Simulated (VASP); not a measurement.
# Electron bands of ZrO₂

ZrO₂ (space group Fm3̄m, No. 225); a = 5.143 Å. The plot shows bands computed with r²SCAN and spin–orbit coupling in VASP (a plane-wave cutoff of 460 eV and 8 × 8 × 8 k-points). Dots are the computed points. Zero is the top of the valence band.

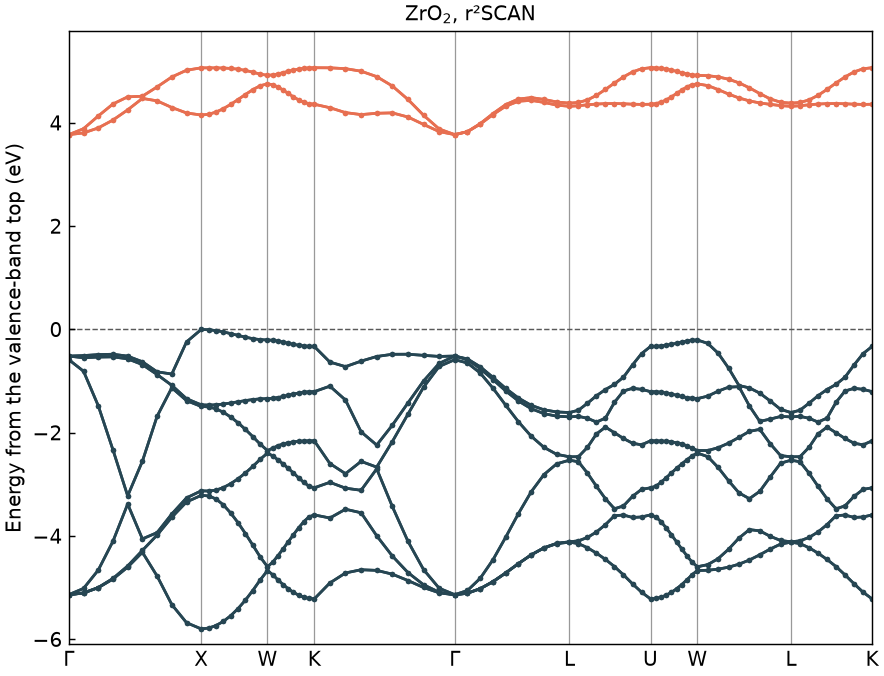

Along this path the valence-band top lies at X and the conduction-band bottom at Γ. That makes an indirect gap of 3.77 eV. Vertical transitions start at 4.15 eV, at X. The top valence bands (6 of them) reach down to −5.8 eV. Pure ZrO₂ takes this form only at high temperature.

```
point  highest filled (eV)  lowest empty (eV)  difference (eV)
    Γ                −0.51               3.77             4.29
    X                 0.00               4.15             4.15
    W                −0.20               4.75             4.96
    K                −0.33               4.36             4.69
    L                −1.61               4.32             5.93
    U                −0.33               4.36             4.69
```

Cost of the run (VASP, SCF and bands, r2SCAN, spin-orbit, ZrO2, 3 atoms, k-mesh 8×8×8, cutoff 460 eV): 5.3 min of wall time on 4 MPI ranks of AMD EPYC 7R43 (Zen 3), shared host.
